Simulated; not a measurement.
**Cr3GeN: one candidate structure**

Where does Cr3GeN go from the start given, structure reported for this formula (P-42_1m, No. 113)?

Computed with an electronic-structure code (DFT PBE, scalar-relativistic, plane waves, PAW, unless a step's input says otherwise).

1 further run of the same task is left out (it didn't finish).

## Step 1: The starting structure

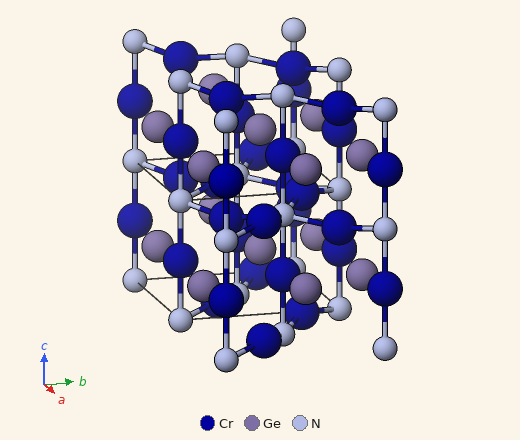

The starting structure, seen slightly off an axis (chromium blue, germanium purple, nitrogen light blue). 2×1×2 cells are drawn. Atoms on the faces are drawn again on the opposite ones.

As a file:

```
Cr Ge N
1.0
     5.37500    0.00000    0.00000
     0.00000    5.37500    0.00000
     0.00000    0.00000    4.01200
Cr Ge N
6 2 2
Direct
  0.20410 0.70410 0.06550
  0.70410 0.79590 0.93450
  0.79590 0.29590 0.06550
  0.29590 0.20410 0.93450
  0.00000 0.00000 0.50000
  0.50000 0.50000 0.50000
  0.00000 0.50000 0.54800
  0.50000 0.00000 0.45200
  0.00000 0.00000 0.00000
  0.50000 0.50000 0.00000
```

## Step 2: A first look at the start

Input file input.yaml:

```yaml
crystal:
  lattice:
    - [5.375, 0.0, 0.0]
    - [0.0, 5.375, 0.0]
    - [0.0, 0.0, 4.012]
  atoms:
    - { symbol: Cr, position: [0.2041, 0.7041, 0.0655], spin: 3.0 }
    - { symbol: Cr, position: [0.7041, 0.7959, 0.9345], spin: 3.0 }
    - { symbol: Cr, position: [0.7959, 0.2959, 0.0655], spin: 3.0 }
    - { symbol: Cr, position: [0.2959, 0.2041, 0.9345], spin: 3.0 }
    - { symbol: Cr, position: [0.0, 0.0, 0.5], spin: 3.0 }
    - { symbol: Cr, position: [0.5, 0.5, 0.5], spin: 3.0 }
    - { symbol: Ge, position: [0.0, 0.5, 0.548] }
    - { symbol: Ge, position: [0.5, 0.0, 0.452] }
    - { symbol: "N", position: [0.0, 0.0, 0.0] }
    - { symbol: "N", position: [0.5, 0.5, 0.0] }
basis:
  ecutwfc: 420
kpoints:
  mp_grid: { grid: [4, 4, 4] }
hamiltonian:
  xc: pbe
scf:
  occupations: { method: gaussian, width: 0.1 }
  lower_state_search: "off"
output:
  forces: true
  stress: true
  eigenvalues: true
  populations: true
magnetization:
  spin_polarized: true
```

Launch:

```
dft run input.yaml --threads 1 --pin off --max-ram 2560MiB --backend cpu --events-out ev --progress --plain --runs-dir out
```

Log, cut to the lines that bear on the results:

```text
Warning: RAYON_NUM_THREADS=1 ignored (pool sized by the plan → 1); use --threads N
[...]
Pseudopotentials: kind: paw
Pseudopotential: Cr, paw, valence charge 14, recommended cutoff 420 eV (normal), Cr.paw
Pseudopotential: Ge, paw, valence charge 14, recommended cutoff 420 eV (normal), Ge.paw
Pseudopotential: N, paw, valence charge 5, recommended cutoff 420 eV (normal), N.paw
Functional definition: PBE
[...]
Crystal: 10 atoms, lattice volume = 115.909 Å³
Basis set: ecut = 420 eV, 2229 PW (Γ), exchange–correlation on 72×72×54 points (8 copies of the dense FFT grid, shifted against one another)
Bands: 84, of which v1, the nominal top of the filled ones, is band 61 counted from 1 (60 counted from 0)
Symmetry: 8 space group operations
Space group: P-421m (ITA 113), of the structure as read, at distance tolerance 4.9e-5 Å
Magnetic group: BNS 113.267 (UNI 927), of the structure as read, at distance tolerance 4.9e-5 Å
k-points: 18 of 64 (time reversal used)
[...]
Starting moments: Σ|m| = 18 μB on 6 of 10 sites
[...]
SCF iter   1: F=—  HF=-29631.069195 eV  |F-HF|=—  |Δ(HF+E_count)|=         —  Δρ=1.53e-1 (↑1.53e-1 ↓5.09e-2)  dr2=3.41e1  dr2_m=6.80e0  M=9.358 μB ∫|m|=10.118 μB  β_m=0.30  ethr=3.10e-3  ⟨swp⟩=5.6  Hψ=9351  notcnv=0
[...]
spin=Collinear: Kerker preconditioning applied to the charge; magnetization (m = ρ↑ − ρ↓) channel mixes plain (no charge-response kernel on spin).
[...]
WARN: the starting moments were not kept: 4 of 6 ended reversed and 2 kept their direction, counting a site from 0.1 of the cell's largest site moment. The largest reversed, site 3 (counted from 0, in the order of the report's site_moments_mub), started with +3.0 μB and closes at -9.6e-1 [...]
SCF converged after 42 iterations
Magnetization: -1.3526 μB (60.3237 up, 61.6763 down)
Absolute magnetization: 8.3941 μB (∫|ρ↑−ρ↓|, with the PAW one-centre terms)
Spin contamination: 2.3042 ħ² per cell (⟨S²⟩ above its minimum at these occupations)
[...]
Free energy (F): -29627.007712 eV
[...]
E sigma→0 (E₀):  -29626.991733 eV
Entropy (-TS):   -0.031960 eV (-3.196 meV/atom)
Fermi energy:    16.823481 eV
[...]
--- Forces (eV/Å), atoms counted from 1 ---
  atom   1  Cr    -0.00320849    -0.00320849    -0.02198684
  atom   2  Cr    -0.00320849     0.00320849     0.02198684
  atom   3  Cr     0.00320849     0.00320849    -0.02198684
  atom   4  Cr     0.00320849    -0.00320849     0.02198684
  atom   5  Cr    -0.00000000    -0.00000000     0.00000000
  atom   6  Cr    -0.00000000     0.00000000     0.00000000
  atom   7  Ge     0.00000000    -0.00000000     0.20014707
  atom   8  Ge     0.00000000     0.00000000    -0.20014707
[...]
--- Stress (GPa, compression-positive) ---
       -4.294073       0.000000       0.000000
        0.000000      -4.294073       0.000000
        0.000000       0.000000      -2.577300
  P = ⅓ Tr σ = -3.7218 GPa (-37.218 kbar)
--- Band table (eV; the first three rows and the last of 36) ---
[...]
--- Löwdin populations: 10 sites ---
  site symbol       q [e]    m [muB]
     0     Cr     13.6014    -1.2256
     1     Cr     13.6014    -1.2256
     2     Cr     13.6014    -1.2256
     3     Cr     13.6014    -1.2256
     4     Cr     13.5522     1.7210
     5     Cr     13.5522     1.7210
     6     Ge     14.3419     0.0319
     7     Ge     14.3419     0.0319
     8      N      5.6557     0.0296
     9      N      5.6557     0.0296
  spilling = 0.004057 (of n_electrons = 122.000000)
```

Run time: 3.5 min. Hardware: 1 thread of Oxide Virtual Turin-like (Zen 5), shared host; peak memory 1.3 GiB.

Per atom:

```
atom  moment in the atom's sphere (μB)  Löwdin electrons
 Cr1                             -0.96             13.60
 Cr2                             -0.96             13.60
 Cr3                             -0.96             13.60
 Cr4                             -0.96             13.60
 Cr5                              1.36             13.55
 Cr6                              1.36             13.55
 Ge7                              0.01             14.34
 Ge8                              0.01             14.34
  N9                              0.02              5.66
 N10                              0.02              5.66
```

The Löwdin counts miss 0.49 of the 122 electrons, which the atomic orbitals do not span, so they are no charges.

The probe gives pressure -3.7 GPa, largest force 0.20 eV/Å, gap on this mesh none (metal). By this gap the next run takes a mesh of 8×8×10.

(Continued in part 2 of 2.)
